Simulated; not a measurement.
# The crystal structure of Sn₂OF₂

Sn₂OF₂, monoclinic, space group C2/m (No. 12), a = 9.137 Å, b = 7.793 Å, c = 5.124 Å and β = 97.9°. The picture shows the structure after relaxing cell and atoms with PBEsol.

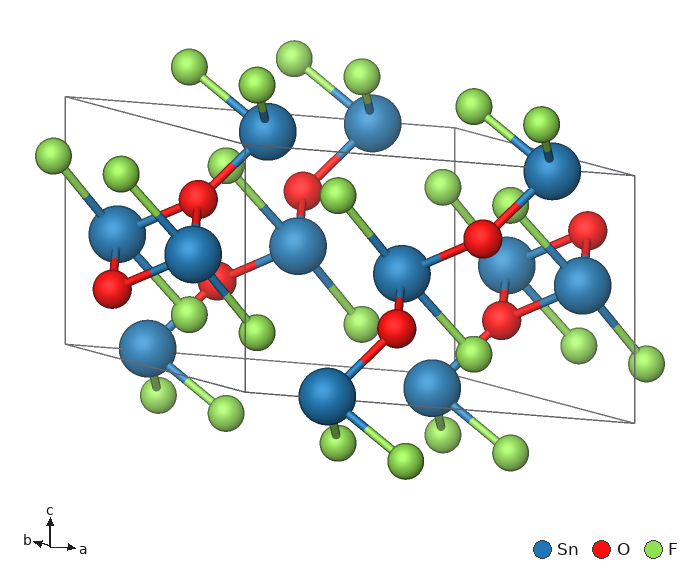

The frame is the conventional cell. Atoms beyond the cell are drawn where they complete the neighbours of those inside.

Of the 8 Sn atoms in the cell, 4 have two O and two F neighbours, two at 2.11 Å and two at 2.36 Å. The other 4 have two F and one O neighbours, 2.07–2.17 Å away. Each O is bound to three Sn. Each F is bound to two Sn. The bonds drawn link the atoms into chains.

The conventional cell holds 4 formula units in 361.4 Å³, which makes a density of 5.36 g/cm³. The structure is taken as given: this run doesn't tell whether it is the form that the compound takes at room conditions.

Cost of the run (cell relaxation, PBEsol, Sn2OF2, 10 atoms, k-mesh 5×5×5, cutoff 420 eV): 41 s of wall time on 4 threads of Arm Neoverse V2, shared host.
